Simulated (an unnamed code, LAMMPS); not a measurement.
## Glassy 67P2O5-20BaO-13Al2O3 (mol %) (86 atoms) in motion

Wanted: a short trajectory of glassy 67P2O5-20BaO-13Al2O3 (mol %) (86 atoms) with its pair distributions.

Calculated with the unnamed code; Kohn-Sham DFT, LDA, PAW (set soft_2), plane waves.

## (1) Set-up

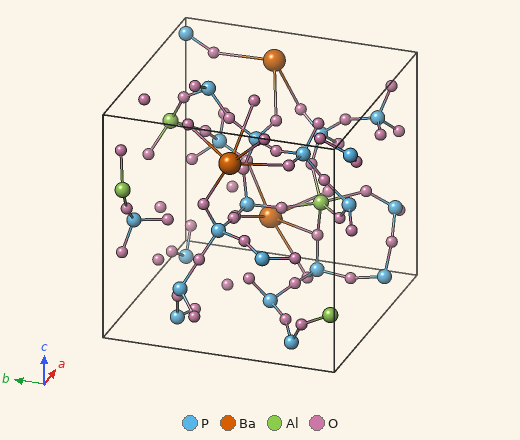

The starting structure, seen from a free direction (phosphorus blue, barium orange, aluminium green, oxygen pink). Bonds to atoms that aren't drawn are left out. Some periodic images of atoms are drawn too.

The cell holds 86 atoms: 20 P, 3 Ba, 4 Al and 59 O. Its edges and angles: a = 10.771 Å, b = 10.771 Å, c = 10.771 Å, α = 90.0°, β = 90.0°, γ = 90.0°. 86 atoms (20 P, 3 Ba, 4 Al, 59 O) placed at random at 2.81 g/cm³, melted at 4000 K for 10 ps at fixed volume with the Morse and Coulomb pair potential with partial charges (Pedone, Malavasi, Menziani, Cormack and Segre, J. Phys. Chem. B 110, 11780 (2006)). Quenched from 4000 K to 300 K at 20 K/ps and fixed volume, held 10 ps at zero pressure, then minimised at fixed cell.

What the set-up can't give: The quench rate of 20 K/ps is many orders above laboratory rates, so the cell is likely richer in defects and strain than a real sample. The network of bonds at the start is that of the classical potential that made the cell. The Brillouin zone is sampled at Γ only, in a cell whose shortest periodic width is 11 Å. No spin–orbit coupling is included, so levels derived from the heavy atoms are approximate.

## (2) Making the structure

A classical potential makes the cell.

This step: classical MD, Morse and Coulomb pair potential with partial charges (Pedone, Malavasi, Menziani, Cormack and Segre, J. Phys. Chem. B 110, 11780 (2006)) (LAMMPS 22 Jul 2025 - Update 4).

The input, in.lmp:

```
# melt-quench of P20Ba3Al4O59
units metal
atom_style charge
boundary p p p
region box block 0 10.7113 0 10.7113 0 10.7113
create_box 4 box
mass 1 30.9738   # P
mass 2 137.3270   # Ba
mass 3 26.9815   # Al
mass 4 15.9990   # O
create_atoms 1 random 20 781905 NULL overlap 1.5 maxtry 2000
create_atoms 2 random 3 781912 NULL overlap 1.5 maxtry 2000
create_atoms 3 random 4 781919 NULL overlap 1.5 maxtry 2000
create_atoms 4 random 59 781926 NULL overlap 1.5 maxtry 2000
pair_style hybrid/overlay pedone 5.5 coul/long 8.0
pair_coeff * * coul/long
pair_coeff 1 4 pedone 0.831326 2.585833 1.800790 1   # P-O
pair_coeff 2 4 pedone 0.065011 1.547596 3.393410 5   # Ba-O
pair_coeff 3 4 pedone 0.361581 1.900442 2.164818 0.9   # Al-O
pair_coeff 4 4 pedone 0.042395 1.379316 3.618701 22   # O-O
set type 1 charge 3
set type 2 charge 1.2
set type 3 charge 1.8
set type 4 charge -1.2
kspace_style pppm 1.0e-4
neigh_modify delay 0 every 1 check yes
thermo_style custom step time temp pe press density
thermo_modify norm yes
timestep 0.002
thermo 100
min_style cg
minimize 1e-4 1e-4 200 2000
reset_timestep 0
velocity all create 4000 781906 mom yes dist gaussian
# [... 14 lines left out ...]
thermo 1666
fix md all npt temp 300 300 0.2 iso 0 0 2
run 5000 post no
unfix md
thermo 100
min_style cg
minimize 0 1e-3 2000 20000
write_dump all custom glass.dump id type xs ys zs modify sort id
```

Command:

```console
lmp -in in.lmp -log none -nocite
```

What it wrote:

```text
LAMMPS (22 Jul 2025 - Update 4)
Created orthogonal box = (0 0 0) to (10.7113 10.7113 10.7113)
Created 20 atoms
Created 3 atoms
Created 4 atoms
Created 59 atoms
PPPM initialization ...
  G vector (1/distance) = 0.38386626
  grid = 12 12 12
  estimated relative force accuracy = 6.9267614e-05
   Step          Time           Temp          PotEng         Press         Density
         0   0              0             -6.8393497      391996.61      2.815006
        87   0.174          0             -20.489114      24015.264      2.815006
Minimization stats:
  Stopping criterion = energy tolerance
  Energy initial, next-to-last, final =
      -6.8393497004179   -20.487367115364  -20.4891139630561
  Force two-norm initial, final = 303.45725 4.0981705
  Iterations, force evaluations = 87 124
   Step          Time           Temp          PotEng         Press         Density
         0   0              4000          -20.489114      62212.866      2.815006
       500   1              2143.0721     -20.317618      26869.691      2.815006
      1000   2              1963.1363     -20.333718      21850.714      2.815006
   Step          Time           Temp          PotEng         Press         Density
[... 2 lines left out ...]
      2499   4.998          3515.554      -20.077725     -8106.5168      2.815006
      3332   6.664          4041.2699     -20.100396      78131.408      2.815006
      4165   8.33           5403.7938     -19.922625      92232.143      2.815006
      4998   9.996          3702.8514     -19.964314      71582.808      2.815006
      5831   11.662         4105.9735     -20.056502      35673.07       2.815006
[... 1 line left out ...]
   Step          Time           Temp          PotEng         Press         Density
[... 12 lines left out ...]
   Step          Time           Temp          PotEng         Press         Density
[... 3 lines left out ...]
    103292   206.584        302.80796     -20.659368      664.74333      2.769649
    103500   207            262.61257     -20.651229     -3769.2528      2.7681404
   Step          Time           Temp          PotEng         Press         Density
    103500   207            262.61257     -20.651228     -3768.9899      2.7681404
    103527   207.054        262.61257     -20.691965     -995.86951      2.7681404
Minimization stats:
  Stopping criterion = linesearch alpha is zero
  Energy initial, next-to-last, final =
     -20.6512284716101  -20.6919647980002  -20.6919647980002
  Force two-norm initial, final = 17.454296 0.4955077
  Iterations, force evaluations = 27 87
```

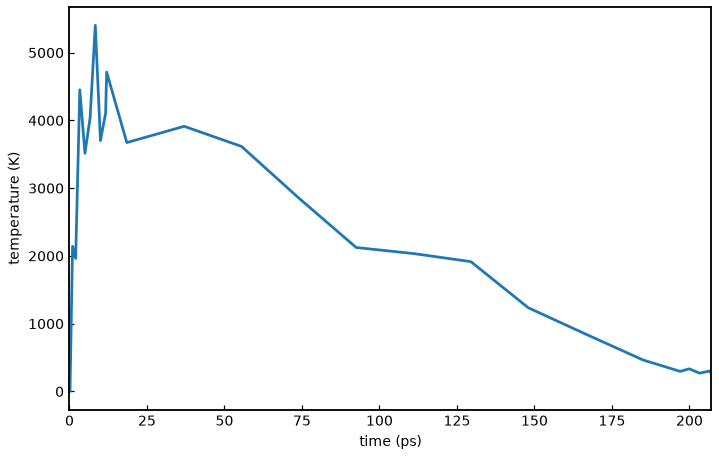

Temperature, plotted against time.

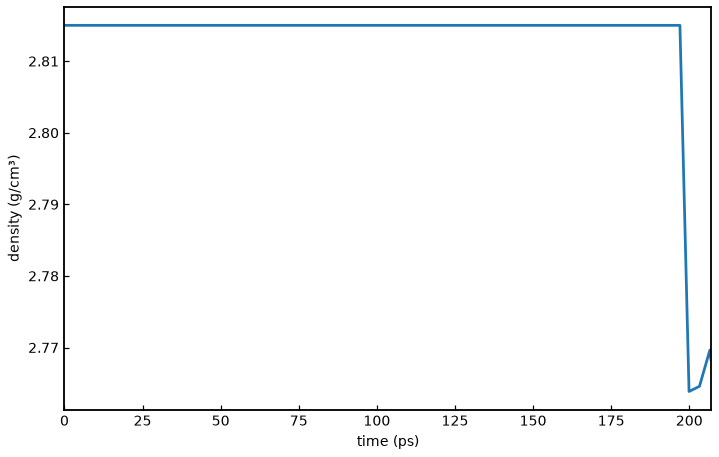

Density, plotted against time.

## (3) Dynamics at 400 K

A Nosé–Hoover thermostat steers the temperature while disturbing the dynamics little. The time step is 1.0 fs.

The input, input.yaml:

```yaml
crystal:
  lattice:
    - [10.77141, 0.0, 0.0]
    - [0.0, 10.77141, 0.0]
    - [0.0, 0.0, 10.77141]
  atoms:
    - { symbol: P, position: [0.07407, 0.69339, 0.23456] }
    - { symbol: P, position: [0.81905, 0.10532, 0.76899] }
    - { symbol: P, position: [0.21983, 0.94507, 0.4411] }
    - { symbol: P, position: [0.12817, 0.23153, 0.04379] }
    - { symbol: P, position: [0.20863, 0.005, 0.88252] }
    - { symbol: P, position: [0.03705, 0.3251, 0.44305] }
    - { symbol: P, position: [0.62757, 0.00762, 0.15503] }
    - { symbol: P, position: [0.51261, 0.72726, 0.9379] }
    - { symbol: P, position: [0.79791, 0.78153, 0.56813] }
    - { symbol: P, position: [0.47659, 0.54721, 0.46054] }
    - { symbol: P, position: [0.53003, 0.52754, 0.7349] }
    - { symbol: P, position: [0.43902, 0.09305, 0.54629] }
    - { symbol: P, position: [0.86146, 0.94881, 0.99703] }
    - { symbol: P, position: [0.83992, 0.35973, 0.64904] }
    - { symbol: P, position: [0.19062, 0.56911, 0.46543] }
    - { symbol: P, position: [0.61402, 0.29395, 0.14764] }
    - { symbol: P, position: [0.78292, 0.01617, 0.39537] }
    - { symbol: P, position: [0.34962, 0.40189, 0.10714] }
    - { symbol: P, position: [0.39472, 0.27537, 0.76512] }
    - { symbol: P, position: [0.24497, 0.76617, 0.02285] }
    - { symbol: Ba, position: [0.84101, 0.55982, 0.94599] }
    - { symbol: Ba, position: [0.12778, 0.49732, 0.80406] }
    - { symbol: Ba, position: [0.77398, 0.55274, 0.27474] }
    - { symbol: Al, position: [0.59078, 0.91945, 0.72781] }
    - { symbol: Al, position: [0.02314, 0.92345, 0.66451] }
    - { symbol: Al, position: [0.03555, 0.03019, 0.23702] }
    - { symbol: Al, position: [0.63098, 0.28312, 0.44333] }
    - { symbol: O, position: [0.25666, 0.28826, 0.77158] }
    - { symbol: O, position: [0.11718, 0.93934, 0.53817] }
    - { symbol: O, position: [0.74474, 0.12864, 0.46854] }
    - { symbol: O, position: [0.61338, 0.68113, 0.02023] }
    - { symbol: O, position: [0.31931, 0.0391, 0.49151] }
    - { symbol: O, position: [0.28457, 0.8218, 0.43439] }
    - { symbol: O, position: [0.54406, 0.84531, 0.86558] }
    - { symbol: O, position: [0.23087, 0.90409, 0.98345] }
    - { symbol: O, position: [0.12857, 0.63057, 0.35201] }
    - { symbol: O, position: [0.51175, 0.57616, 0.6004] }
    - { symbol: O, position: [0.16899, 0.12195, 0.95635] }
    - { symbol: O, position: [0.91871, 0.805, 0.63626] }
    - { symbol: O, position: [0.61675, 0.15005, 0.13083] }
    - { symbol: O, position: [0.47787, 0.34121, 0.13877] }
    - { symbol: O, position: [0.69691, 0.36567, 0.06433] }
    - { symbol: O, position: [0.5105, 0.15984, 0.44552] }
    - { symbol: O, position: [0.32006, 0.01852, 0.80257] }
    - { symbol: O, position: [0.30637, 0.47834, 0.21385] }
    - { symbol: O, position: [0.13098, 0.43526, 0.46512] }
    - { symbol: O, position: [0.33316, 0.5542, 0.46177] }
    - { symbol: O, position: [0.1682, 0.97797, 0.31359] }
    - { symbol: O, position: [0.78625, 0.89658, 0.47468] }
    - { symbol: O, position: [0.51434, 0.41158, 0.45016] }
    - { symbol: O, position: [0.0746, 0.16866, 0.1563] }
    - { symbol: O, position: [0.50935, 0.94306, 0.13724] }
    - { symbol: O, position: [0.04341, 0.31822, 0.97718] }
    - { symbol: O, position: [0.51027, 0.98576, 0.60311] }
    - { symbol: O, position: [0.68616, 0.99686, 0.28741] }
    - { symbol: O, position: [0.35874, 0.47437, 0.98908] }
    - { symbol: O, position: [0.44555, 0.41045, 0.73566] }
    - { symbol: O, position: [0.49572, 0.63178, 0.82691] }
    - { symbol: O, position: [0.72904, 0.35879, 0.56141] }
    - { symbol: O, position: [0.10216, 0.95912, 0.80256] }
    - { symbol: O, position: [0.85924, 0.05981, 0.9011] }
    - { symbol: O, position: [0.9513, 0.32154, 0.5607] }
    - { symbol: O, position: [0.95304, 0.36573, 0.34026] }
    - { symbol: O, position: [0.42501, 0.19571, 0.64754] }
    - { symbol: O, position: [0.9888, 0.7941, 0.27856] }
    - { symbol: O, position: [0.10777, 0.20775, 0.43268] }
    - { symbol: O, position: [0.86197, 0.82929, 0.92947] }
    - { symbol: O, position: [0.65869, 0.30786, 0.28159] }
    - { symbol: O, position: [0.90315, 0.04134, 0.32859] }
    - { symbol: O, position: [0.54276, 0.62293, 0.36726] }
    - { symbol: O, position: [0.24925, 0.29998, 0.08299] }
    - { symbol: O, position: [0.3843, 0.74015, 0.00209] }
    - { symbol: O, position: [0.79647, 0.66175, 0.49982] }
    - { symbol: O, position: [0.7375, 0.96616, 0.07066] }
    - { symbol: O, position: [0.65687, 0.4863, 0.76726] }
    - { symbol: O, position: [0.8975, 0.46583, 0.7166] }
    - { symbol: O, position: [0.18189, 0.74218, 0.14908] }
    - { symbol: O, position: [0.46227, 0.23437, 0.87847] }
    - { symbol: O, position: [0.68977, 0.80385, 0.65702] }
    - { symbol: O, position: [0.17272, 0.6942, 0.92919] }
    - { symbol: O, position: [0.96756, 0.96625, 0.08606] }
    - { symbol: O, position: [0.82074, 0.24487, 0.73894] }
    - { symbol: O, position: [0.99913, 0.60518, 0.15645] }
    - { symbol: O, position: [0.69196, 0.0471, 0.75751] }
    - { symbol: O, position: [0.1588, 0.62217, 0.58902] }
    - { symbol: O, position: [0.90844, 0.04531, 0.67938] }
kpoints:
  mp_grid: { grid: [1, 1, 1] }
hamiltonian:
  xc: lda
scf:
  occupations: { method: fixed }
output:
  forces: true
md:
  timestep: 1.0
  n_steps: 249
  ensemble: nvt_nose_hoover
  temperature: 400
  initial_velocities: maxwell_boltzmann
  seed: 1281
```

Command:

```console
dft run input.yaml --threads 4 --pin off --max-ram 8192MiB --backend cpu --events-out ev --progress --plain --runs-dir out
```

What it wrote:

```text
Warning: md: disabling space-group detection — thermal motion breaks the input geometry's symmetry, so no spatial operation reduces the k-mesh or symmetrises the density; time reversal is kept, so that k and −k are solved as one point where they differ and the mesh holds both, and exact exchange and, on two spinor components, a DFT+U term hold to it where the run has them: [...]
Engine: dft, aarch64-unknown-linux-gnu
Pseudopotentials: kind: paw
Pseudopotential: P, paw, valence charge 5, recommended cutoff 420 eV (normal), P.paw
Pseudopotential: Ba, paw, valence charge 10, recommended cutoff 420 eV (normal), Ba.paw
Pseudopotential: Al, paw, valence charge 3, recommended cutoff 420 eV (normal), Al.paw
Pseudopotential: O, paw, valence charge 6, recommended cutoff 420 eV (normal), O.paw
[... 3 lines on functional and potentials left out ...]
Crystal: 86 atoms, lattice volume = 1249.734 Å³
Basis set: ecut = 420 eV, 24303 PW (Γ)
Bands: 334, of which v1, the nominal top of the filled ones, is band 248 counted from 1 (247 counted from 0)
Symmetry: 1 space group operations
k-points: 1
[... 13 lines on functional and potentials left out ...]
Initial density: superposition of atomic densities (neutral atoms: chi_scale 0, normalization atom), corrected by the library's trained network
Initial wavefunctions: pseudopotential atomic-orbital guess
Functional: x = slater, c = lda
SCF iter   1: F=—  HF=-66713.096803 eV  |F-HF|=—  |Δ(HF+E_count)|=         —  Δρ=1.19e-2  dr2=1.64e0  ethr=1.77e-3  ⟨swp⟩=8.0  Hψ=1224  notcnv=0  defer=84
preconditioner: auto → Resta (q_TF=auto, 2.339 Å⁻¹)  ε∞=3.1  [insulator: Δε(μ)=2.904 eV  Ē_g=16.041 eV  n_scr=256 (ndim 8)  ℏωp=23.3 eV  f_vac=0.186  ε∞_Penn≈3.1]
SCF iter   2: F=—  HF=-66712.637823 eV  |F-HF|=—  |Δ(HF+E_count)|=   4.59e-1  Δρ=3.60e-3  dr2=1.21e-1  ethr=3.30e-4  ⟨swp⟩=3.0  Hψ=532  notcnv=0  defer=84
SCF iter   3: F=—  HF=-66712.608953 eV  |F-HF|=—  |Δ(HF+E_count)|=   2.89e-2  Δρ=1.74e-3  dr2=4.54e-2  ethr=2.44e-5  ⟨swp⟩=4.0  Hψ=411  notcnv=0  defer=73
automatic band count: iteration 3 solves 323 bands in place of 334: the levels show a gap, and the empty bands left out lie too high to hold charge; the band table lists the bands solved (type scf.n_extra_bands for more)
SCF iter   4: F=—  HF=-66712.596972 eV  |F-HF|=—  |Δ(HF+E_count)|=   1.20e-2  Δρ=9.81e-4  dr2=1.07e-2  ethr=9.16e-6  ⟨swp⟩=4.0  Hψ=469  notcnv=0  defer=73
SCF iter   5: F=—  HF=-66712.594639 eV  |F-HF|=—  |Δ(HF+E_count)|=   2.33e-3  Δρ=2.53e-4  dr2=8.88e-4  ethr=2.15e-6  ⟨swp⟩=3.0  Hψ=538  notcnv=0  defer=73
SCF iter   6: F=—  HF=-66712.594717 eV  |F-HF|=—  |Δ(HF+E_count)|=   7.82e-5  Δρ=1.25e-4  dr2=1.70e-4  ethr=1.79e-7  ⟨swp⟩=3.0  Hψ=465  notcnv=0  defer=73
[...]
md step     9: t =     9.00 fs  T =   459.5 K  F+E_penalty+E_count = -66713.24885471 eV  E_kin = 5.048698 eV  conserved = -66708.19958449 eV  (3 SCF iters)
md step    14: t =    14.00 fs  T =   564.3 K  F+E_penalty+E_count = -66714.41313794 eV  E_kin = 6.200441 eV  conserved = -66708.20667988 eV  (3 SCF iters)
md step    19: t =    19.00 fs  T =   524.1 K  F+E_penalty+E_count = -66713.98578434 eV  E_kin = 5.758221 eV  conserved = -66708.20425472 eV  (4 SCF iters)
md step    24: t =    24.00 fs  T =   396.3 K  F+E_penalty+E_count = -66712.59756478 eV  E_kin = 4.354592 eV  conserved = -66708.19808397 eV  (4 SCF iters)
md step    29: t =    29.00 fs  T =   361.2 K  F+E_penalty+E_count = -66712.22985621 eV  E_kin = 3.968893 eV  conserved = -66708.19811647 eV  (4 SCF iters)
[...]
md step   234: t =   234.00 fs  T =   438.0 K  F+E_penalty+E_count = -66716.28148439 eV  E_kin = 4.812578 eV  conserved = -66708.20749847 eV  (4 SCF iters)
md step   239: t =   239.00 fs  T =   443.0 K  F+E_penalty+E_count = -66716.39950557 eV  E_kin = 4.867700 eV  conserved = -66708.20807502 eV  (3 SCF iters)
md step   244: t =   244.00 fs  T =   422.4 K  F+E_penalty+E_count = -66716.23325121 eV  E_kin = 4.640959 eV  conserved = -66708.20752499 eV  (4 SCF iters)
md step   249: t =   249.00 fs  T =   404.9 K  F+E_penalty+E_count = -66716.09687367 eV  E_kin = 4.448698 eV  conserved = -66708.20624064 eV  (8 SCF iters)
SCF converged after 8 iterations
Free energy (F): -66716.096874 eV
Harris-Foulkes:  -66716.096874 eV  (|F-HF|=1.07e-8)
Internal energy: -66716.096874 eV  (E = F + TS)
E sigma→0 (E₀):  -66716.096874 eV
Fermi energy:    3.263690 eV
--- Per-component energies (eV) ---
  E_band       = -2868.828262
  E_kinetic    = 12621.216881
  E_local      = -37725.805863  (includes V_loc(G=0)·N_el)
  E_nonlocal   = 3817.584483
  E_hartree    = 14114.692303
  E_xc         = -6193.590976
  E_vxc        = -7289.395696  (∫ρ·V_xc dr)
  E_paw        = -36472.017796  (= ΣΔE_a)
  E_vpaw       = -2521.966057  (= ΣTr[D̂ρ^β])
  E_aug_tail   = 0.151546  (compensation charges beyond the density's cutoff)
  E_ewald      = -16887.463262
  E_core_change = 9.135810  (= ΣΔE_core)
  E_smearing   = -0.000000  (= −TS)
  E_closure    = 0.000000  (closes the sum)
  Σ components = -66716.096874   (vs F -66716.096874, Δ=0.00e0)
--- Forces (eV/Å), atoms counted from 1 ---
  atom   1  P      0.16037551    -2.34000848     1.77488056
  atom   2  P     -0.08844061    -1.42513229     2.44048285
  atom   3  P      1.01879241    -0.61923241    -2.34819025
  atom   4  P     -2.80530022    -0.05228448    -0.95133285
  atom   5  P      0.14267987     0.25026576    -0.13113051
  atom   6  P      2.81972948     0.27832614    -2.06653610
  atom   7  P      0.96864101     0.32819881    -1.09516760
  atom   8  P      0.44686509     1.55239841    -1.96070145
[...]
atom  13  P     -1.20375052    -0.53329620    -0.67309498
  atom  14  P     -2.58949196    -3.11647535    -2.19675524
[...]
atom  85  O     -0.06866718     0.09549669     0.06786519
  atom  86  O      0.68191965     0.83779827    -0.91888522
  max |Σ_I F_I| component: 4.10e-4 eV/Å
--- MD trajectory: 249 steps, t = 0.0 → 249.0 fs ---
  final state: T = 404.9 K   F+E_penalty+E_count = -66716.09687367 eV   E_kin = 4.448698 eV
  conserved energy: peak-to-peak 1.072e-2 eV (1.246e-4 eV/atom) over 249.0 fs
```

Elapsed: 20 min, on 4 threads of Arm Neoverse V2, shared host; peak memory 1.3 GiB.

The program notes that it switched symmetry off.

Rows from the run:

```tsv
time (fs)	T (K)	potential (meV/atom)	conserved (meV/atom)
0.0	400	0.0	0.00
17.0	562	-21.0	-0.06
33.0	414	-2.6	0.03
50.0	591	-26.9	-0.04
66.0	636	-36.1	-0.05
83.0	591	-35.5	-0.02
100.0	513	-30.9	-0.02
116.0	571	-41.6	-0.07
133.0	465	-31.0	-0.02
149.0	503	-38.5	-0.04
166.0	449	-34.2	-0.05
183.0	426	-33.8	-0.05
199.0	441	-38.1	-0.05
216.0	433	-39.7	-0.06
232.0	429	-41.5	-0.06
249.0	405	-40.7	-0.06
```

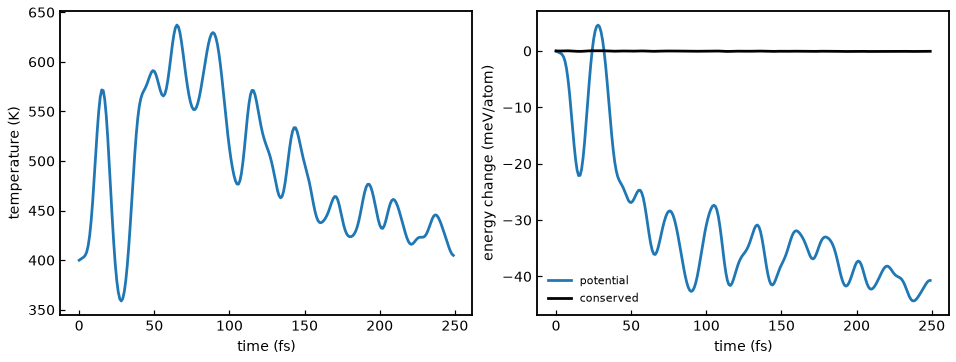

Temperature and energies against time.

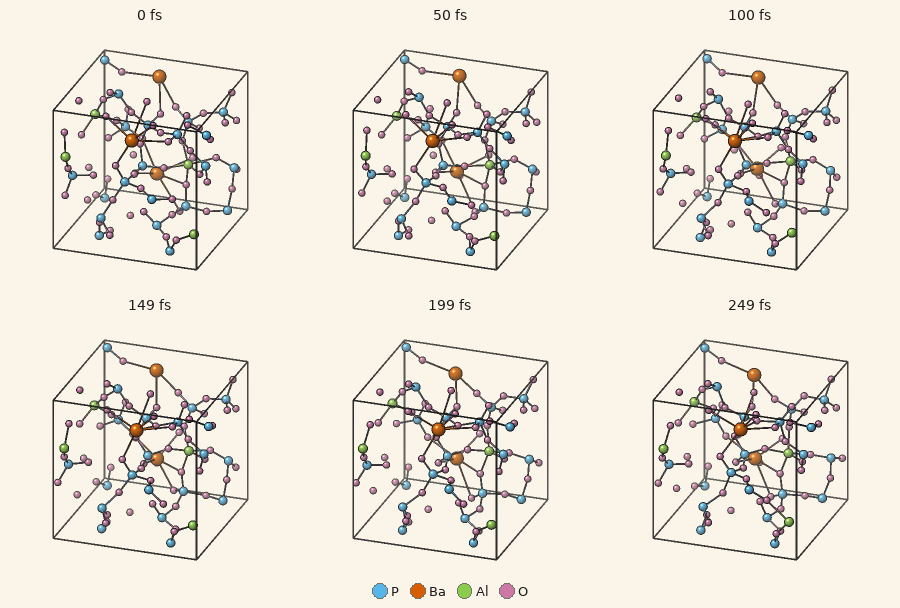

6 frames of the run. Bonds to atoms that aren't drawn are left out.

Mean square displacement from the first frame to the last: P 0.16 Å², Ba 0.45 Å², Al 0.079 Å², O 0.40 Å².

Table of mean square displacement by time lag:

```tsv
time lag (fs)	Al (Å²)	Ba (Å²)	O (Å²)	P (Å²)
1.0	5.2e-5	1.5e-5	7.2e-5	4.1e-5
11.0	0.00574	0.00182	0.00787	0.00432
21.0	0.0166	0.00670	0.0232	0.0115
37.0	0.0298	0.0210	0.0521	0.0211
47.0	0.0350	0.0338	0.0723	0.0268
57.0	0.0415	0.0496	0.0945	0.0351
68.0	0.0497	0.0699	0.122	0.0473
78.0	0.0552	0.0907	0.148	0.0585
88.0	0.0586	0.113	0.173	0.0689
104.0	0.0641	0.153	0.212	0.0862
114.0	0.0673	0.180	0.237	0.0976
125.0	0.0684	0.211	0.261	0.109
```

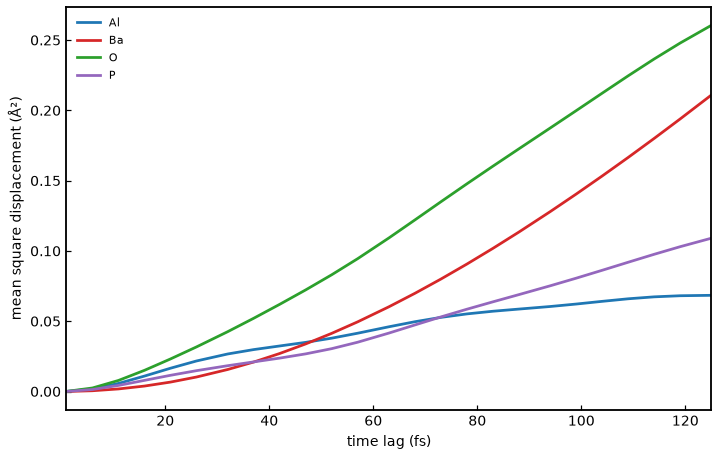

Mean square displacement, plotted against time lag.

Over the second half of 249 fs the temperature averages 454 K, falling from about 496 to 426 K (means over the first and last quarter of that half). The conserved energy stays within 0.12 meV/atom, peak to peak. From first frame to last Ba has the largest mean square displacement, 0.45 Å² at the end; the farthest move is 1.30 Å. The count of bonds goes from 115 in the first frame to 115 in the last, by one set of cutoffs: 2 pairs passed out of them and 2 came within. The run spans 0.25 ps, too short for its means to be equilibrium values.

[end of part 1 of 2]

[Logs are printed without paths, hosts, clocks, repeated set-up lines and the standing remarks that a program may print on its own settings, such as how far it seeks lower states.]

[Hosts, paths, dates, database ids (printed as entryN), source tags and the programs' standing remarks are cut or masked in the printed files.]
